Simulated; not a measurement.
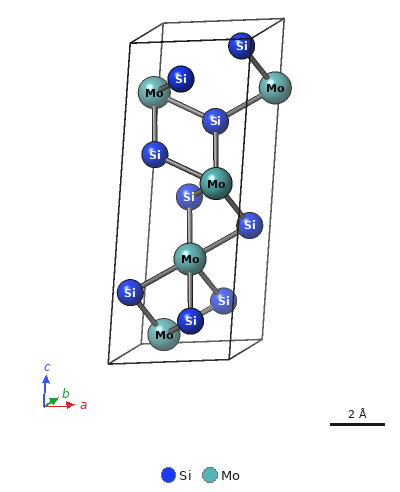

Figure 1. The input geometry (ball-and-stick view of the cell of the calculation, seen slightly off an axis). An atom can appear more than once, as a periodic image.

## Run report: MoSi₂, single-point calculation

- system: MoSi₂ (12 atoms in the cell)
- method: DFT PBE, scalar-relativistic, plane waves, PAW, no spin polarisation

The structure derives from an entry of the Crystallography Open Database. It belongs to a series of runs on one base structure; here: the crystal above the cut slid by 0/6 a1 + 1/6 a2. Figures and captions count atoms from 1; the log counts them from 0 in places.

Input:
```yaml
crystal:
  lattice:
    - [-1.6084236831, 1.6084236831, -3.9365100066]
    - [-3.2168473663, 0.0, 0.0]
    - [-2.1445649108, 11.2589657819, 3.9365100066]
  atoms:
    - { symbol: Si, position: [0.4135765058, 0.1053785572, 0.8756747849] }
    - { symbol: Si, position: [0.6635765058, -0.0196214428, 0.1256747849] }
    - { symbol: Si, position: [0.9135765058, 0.6887118905, 0.3756747849] }
    - { symbol: Si, position: [0.1635765058, 0.3970452238, 0.6256747849] }
    - { symbol: Si, position: [0.8364234942, 0.3389881095, 0.9581252151] }
    - { symbol: Si, position: [0.0864234942, 0.2139881095, 0.2081252151] }
    - { symbol: Si, position: [0.3364234942, 0.9223214428, 0.4581252151] }
    - { symbol: Si, position: [0.5864234942, 0.6306547762, 0.7081252151] }
    - { symbol: Mo, position: [0.25, 0.7430166667, 0.0419] }
    - { symbol: Mo, position: [0.5, 0.45135, 0.2919] }
    - { symbol: Mo, position: [0.75, 0.1596833333, 0.5419] }
    - { symbol: Mo, position: [0.0, -0.1319833333, 0.7919] }
basis:
  ecutwfc: 420
kpoints:
  mp_grid: { grid: [11, 16, 4] }
hamiltonian:
  xc: pbe
scf:
  occupations: { method: gaussian, width: 0.15 }
output:
  forces: true
  stress: true
  eigenvalues: true
  write_density: true
  write_potential: true
  elf: true
  volumetric_format: npy
```

Hardware: 2 threads of Oxide Virtual Turin-like (Zen 5), 32 GiB of memory available, shared host.

Command:
```bash
dft run input.yaml --threads 2 --pin off --max-ram 5120MiB --backend cpu --events-out ev --progress --plain --runs-dir out
```

The program's output:
```
Engine: dft, x86_64-unknown-linux-gnu
Pseudopotentials: kind: paw
Pseudopotential: Si, paw, valence charge 4, recommended cutoff 420 eV (normal), Si.paw
Pseudopotential: Mo, paw, valence charge 14, recommended cutoff 420 eV (normal), Mo.paw
Functional definition: PBE
  parameter kappa = 0.804
  parameter beta = 0.06672455060314922
  exchange = pbe_x(kappa = kappa, mu = beta*pi^2/3)
  correlation = pbe_c(beta = beta)
Crystal: 12 atoms, lattice volume = 162.942 Å³
Basis set: ecut = 420 eV, 3207 PW (Γ), exchange–correlation on 64×48×180 points (8 copies of the dense FFT grid, shifted against one another)
Bands: 56, of which v1, the nominal top of the filled ones, is band 44 counted from 1 (43 counted from 0)
Symmetry: 1 space group operations
Space group: P1 (ITA 1), of the structure as read, at distance tolerance 5.5e-5 Å
k-points: 354 of 704 (time reversal used)
Non-local potential: Si, projectors of the file, l = 0: 2, l = 1: 2, l = 2: 2
Non-local potential: Mo, projectors of the file, l = 0: 3, l = 1: 2, l = 2: 2, l = 3: 1
PAW form: soft (Blöchl's): semilocal exchange-correlation on the pseudo side does not see the compensation charge
PAW one-centre angular grid: Si, 110 points (default); XC on 64 Gauss nodes
PAW one-centre angular grid: Mo, 590 points (default); XC on 64 Gauss nodes
Initial density: superposition of atomic densities (neutral atoms: chi_scale 0, normalization atom), corrected by the library's trained network
Initial wavefunctions: pseudopotential atomic-orbital guess
Functional: x = pbe(κ = 0.804, μ = 0.2195149727645171), c = pbe(β = 0.06672455060314922)
SCF iter   1: F=—  HF=-24915.426127 eV  |F-HF|=—  |Δ(HF+E_count)|=         —  Δρ=5.17e-3  dr2=1.23e-1  ethr=1.77e-3  ⟨swp⟩=7.3  Hψ=83833  notcnv=0
preconditioner: auto → Kerker (q_TF=auto, 2.462 Å⁻¹)  [metal: Δε(μ)=0.005 eV  Ē_g=7.082 eV  σ=0.150 eV  W_gap=0.02  n_scr=42 (ndim 8)  ℏωp=21.8 eV  f_vac=0.000  D(μ)=1.12/eV (n_scr^D=4)]
SCF iter   2: F=—  HF=-24915.420392 eV  |F-HF|=—  |Δ(HF+E_count)|=   5.74e-3  Δρ=2.86e-3  dr2=5.59e-2  ethr=1.39e-4  ⟨swp⟩=1.0  Hψ=23010  notcnv=0
SCF iter   3: F=—  HF=-24915.415794 eV  |F-HF|=—  |Δ(HF+E_count)|=   4.60e-3  Δρ=5.29e-4  dr2=4.57e-3  ethr=6.35e-5  ⟨swp⟩=1.8  Hψ=19846  notcnv=0
SCF iter   4: F=—  HF=-24915.415445 eV  |F-HF|=—  |Δ(HF+E_count)|=   3.49e-4  Δρ=2.14e-4  dr2=9.61e-4  ethr=5.20e-6  ⟨swp⟩=1.4  Hψ=21244  notcnv=0
SCF iter   5: F=—  HF=-24915.415377 eV  |F-HF|=—  |Δ(HF+E_count)|=   6.85e-5  Δρ=8.41e-5  dr2=7.55e-5  ethr=1.09e-6  ⟨swp⟩=1.3  Hψ=18407  notcnv=0
SCF iter   6: F=—  HF=-24915.415400 eV  |F-HF|=—  |Δ(HF+E_count)|=   2.30e-5  Δρ=1.93e-5  dr2=1.50e-6  ethr=8.57e-8  ⟨swp⟩=2.2  Hψ=23919  notcnv=0
SCF iter   7: F=-24915.415399 eV  HF=-24915.415399 eV  |F-HF|=3.02e-8  |Δ(HF+E_count)|=   1.29e-7  Δρ=3.86e-6  dr2=4.31e-8  ethr=1.14e-10  ⟨swp⟩=13.0  Hψ=143791  notcnv=0
SCF 1 converged in 7 iterations: F = -24915.415399 eV  dr2 = 4.31e-8
  greatest PAW one-centre occupation: 0.998 electrons in one spin orbital (limit 2), on the Mo atom at site 8 (counted from 0), in its partial waves of l = 0
SCF converged after 7 iterations
Free energy (F): -24915.415399 eV
Harris-Foulkes:  -24915.415399 eV  (|F-HF|=3.02e-8)
Internal energy: -24915.402793 eV  (E = F + TS)
E sigma→0 (E₀):  -24915.409096 eV
Entropy (-TS):   -0.012607 eV (-1.051 meV/atom)
Fermi energy:    15.684425 eV
--- Per-component energies (eV) ---
  E_band       = -204.903946
  E_kinetic    = 2124.427412
  E_local      = -4650.562850  (includes V_loc(G=0)·N_el)
  E_nonlocal   = 772.093645
  E_hartree    = 1729.826509
  E_xc         = -1193.249362
  E_vxc        = -1314.366572  (∫ρ·V_xc dr)
  E_paw        = -16907.396334  (= ΣΔE_a)
  E_vpaw       = -596.140165  (= ΣTr[D̂ρ^β])
  E_aug_tail   = 0.000177  (compensation charges beyond the density's cutoff)
  E_ewald      = -6790.541991
  E_smearing   = -0.012607  (= −TS)
  E_closure    = 0.000000  (closes the sum)
  Σ components = -24915.415399   (vs F -24915.415399, Δ=0.00e0)
--- Forces (eV/Å), atoms counted from 1 ---
  atom   1  Si    -1.12172359    -1.13603312    -0.87484770
  atom   2  Si     0.79603452     0.48021031     0.47598375
  atom   3  Si    -0.03547623    -0.01636379     0.00668838
  atom   4  Si    -0.00868808    -0.00463599     0.02349072
  atom   5  Si    -2.08559712    -1.79584631     0.40313878
  atom   6  Si     0.18120555    -0.09539622    -0.03959777
  atom   7  Si    -0.00429235    -0.01254746    -0.02323450
  atom   8  Si    -0.07833890     0.05613105    -0.00072169
  atom   9  Mo     2.86915385     2.52076766    -0.02253324
  atom  10  Mo     0.17988258     0.05255590    -0.00974661
  atom  11  Mo    -0.05039790     0.01605696     0.00740201
  atom  12  Mo    -0.64176102    -0.06490003     0.05397725
  max |Σ_I F_I| component: 1.30e-6 eV/Å
--- Stress (GPa, compression-positive) ---
        1.786973       7.392141       2.911522
        7.392142       4.481821       0.515661
        2.911522       0.515661       2.903082
  P = ⅓ Tr σ = 3.0573 GPa (30.573 kbar)
--- Band table (eV; the first three rows and the last of 354) ---
  k-point 0: bands = ["-45.0141", "-45.0027", "-44.9865", "-44.8429", "-19.3070", "-19.1971", "-19.1707", "-19.1591", "-19.1460", "-19.1414", "-19.0816", "-19.0690", "-19.0643", "-19.0432", "-19.0358", "-18.8801", "2.4034", "3.4798", "3.4990", "6.1969", "6.2810", "8.9522", "9.0395", "9.4196", "10.7064", "10.7632", "10.8960", "11.2641", "12.2900", "12.3448", "12.4030", "12.7209", "12.8867", "13.1093", "13.2971", "13.3213", "13.5214", "13.6345", "13.8038", "14.0907", "14.4765", "14.6481", "15.1743", "15.8586", "17.1935", "17.3210", "17.7424", "17.8230", "17.9495", "18.3462", "18.7963", "19.0729", "19.2249", "19.3395", "19.4385", "19.6868"]
  k-point 1: bands = ["-45.0141", "-45.0027", "-44.9865", "-44.8429", "-19.3000", "-19.2270", "-19.1592", "-19.1462", "-19.1420", "-19.1402", "-19.0816", "-19.0710", "-19.0677", "-19.0430", "-19.0374", "-18.8802", "2.4738", "3.0250", "4.0628", "5.4621", "7.0231", "8.4568", "9.3076", "9.4220", "10.6963", "10.8432", "11.0202", "11.3448", "11.9691", "12.0202", "12.6144", "12.7273", "13.0817", "13.1552", "13.3059", "13.3580", "13.4702", "13.5924", "13.7421", "14.0021", "14.5537", "14.8687", "15.0996", "15.7224", "17.2526", "17.4494", "17.7259", "17.8808", "18.1021", "18.3296", "18.6222", "18.8595", "19.2106", "19.2267", "19.4473", "19.5451"]
  k-point 2: bands = ["-45.0141", "-45.0027", "-44.9865", "-44.8429", "-19.2892", "-19.2493", "-19.1592", "-19.1462", "-19.1413", "-19.1189", "-19.0817", "-19.0795", "-19.0684", "-19.0426", "-19.0390", "-18.8802", "2.6745", "2.6917", "4.7066", "4.7493", "7.7292", "7.8256", "9.4067", "9.4115", "10.7344", "10.8128", "11.3760", "11.5630", "11.5686", "11.6631", "12.6856", "12.7357", "13.1902", "13.2842", "13.3278", "13.3852", "13.4071", "13.5195", "13.6724", "13.9275", "14.6956", "14.9736", "15.1546", "15.4797", "17.4072", "17.5459", "17.7950", "17.8979", "18.1897", "18.3144", "18.4529", "18.6670", "18.9631", "19.2152", "19.4934", "19.6635"]
  k-point 353: bands = ["-45.0130", "-45.0019", "-44.9856", "-44.8420", "-19.2979", "-19.2293", "-19.1764", "-19.1568", "-19.1455", "-19.1388", "-19.0918", "-19.0789", "-19.0749", "-19.0499", "-19.0443", "-18.8895", "4.2491", "4.4469", "4.8109", "5.6971", "5.9975", "6.5303", "6.9372", "7.6441", "9.8393", "10.1412", "11.2605", "11.8583", "12.1272", "12.8385", "12.8704", "13.0766", "13.2405", "13.2716", "13.4430", "13.7819", "14.0554", "14.3224", "14.5990", "14.9198", "15.0479", "15.1030", "15.2451", "15.3705", "15.7109", "15.9032", "16.3651", "17.0185", "17.3190", "17.6927", "18.1001", "18.4821", "19.1657", "19.5015", "20.1075", "20.2134"]
```

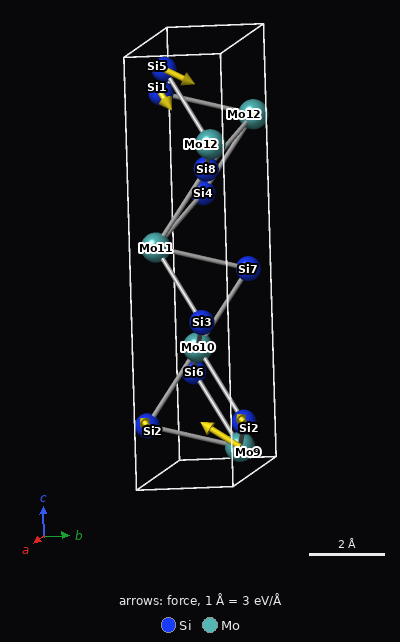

Figure 2. Forces on the atoms as yellow arrows (ball-and-stick view of the cell of the calculation, seen slightly off an axis; atoms are numbered from 1 in the order of the input); the smallest are left out. The largest act on Mo9 (3.82 eV/Å); Si5 (2.78 eV/Å); Si1 (1.82 eV/Å). The geometry is not a stationary point of this energy.

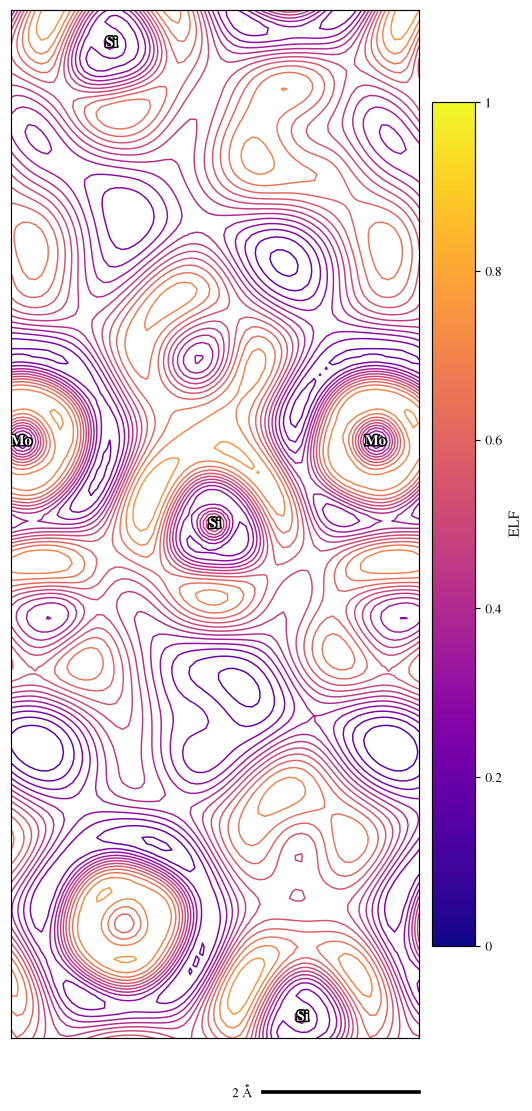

Figure 3. ELF on the (101̄) plane of the conventional cell. Si–Mo (2.33 Å): the ELF is about 0.45 at the midpoint. Si–Mo (2.69 Å): the ELF is about 0.40 at the midpoint. The strong features right at Mo lie inside the PAW spheres (semicore, d or f shells) and say nothing about bonding. The fields are those of the smooth PAW valence density.

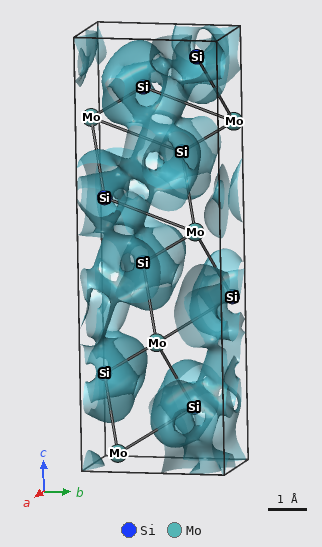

Figure 4. Isosurface of the electron localisation function at 0.55 (cyan), seen slightly off an axis. Core shells and regions of very low density are left out. Sticks mark near contacts. The outline is the cell set on symmetry axes. The ELF exceeds this value in sheets that run through the cell in two directions, counted in one cell of 12 atoms. Profiles from the grid: Si–Mo (2.33 Å): the ELF is about 0.45 at the midpoint. Si–Si (2.35 Å): the ELF peaks at about 0.75 between the atoms, which marks localised, shared-pair bonding.

Key numbers:

```tsv
quantity	value
outcome	converged
space group (tolerance 0.01 Å)	P1 (1)
electrons treated	88
free energy	−24915.4154 eV
Fermi energy	15.684 eV
gap on the k-point mesh	none (metallic)
pressure	3.06 GPa
largest force (length of the vector)	3.819 eV/Å
wall time	2.1 min (CPU time 4.1 min)
peak memory	2.1 GiB
```
